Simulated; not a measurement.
# Where the states of a MgRh(100) film live

A film of MgRh (space group Pm3̄m) with (100) faces that both end in Rh, which leaves the slab with another make-up than the crystal, 9 atomic planes thick (a = 3.099 Å in the plane). Left: states weighed by their share in the top layers of the slab and the vacuum above. Right: by their share in a slice in the middle. Calculated with the PBEsol functional (a plane-wave cutoff of 420 eV and 12 × 12 × 1 k-points). Zero is the Fermi level.

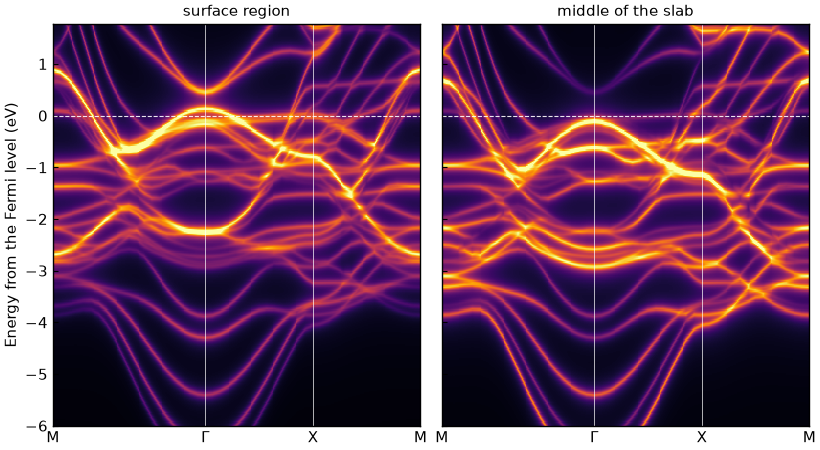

Some levels have almost nothing in the middle of the slab. At the labelled points these stand out:

| point | energy (eV) | weight in the two outer regions (%) | weight in the middle region (%) |
| --- | --- | --- | --- |
| M | 0.89 | 99 | 0 |
| X | −0.79 | 98 | 0 |
| Γ | 0.14 | 98 | 0 |

A surface state looks like this in a slab calculation. For comparison, half of all levels shown have more than 43 % of their weight in the outer regions and more than 18 % in the middle one. In a film of 9 planes other surface states can reach the middle too and so miss this list.

For this picture levels are drawn 100 meV wide (full width at half height), and joined by number between the computed points, so a crossing can look like a narrow gap; bright means much weight. Each panel has its own colour scale. Whether MgRh takes this crystal structure at room conditions isn't tested here. Spin–orbit coupling is left out.

Run time: 14 s on 8 threads of Arm Neoverse V1, shared host (SCF, states at listed k-points and DOS, PBEsol, Mg4Rh5, 9 atoms, k-mesh 12×12×1, cutoff 420 eV).
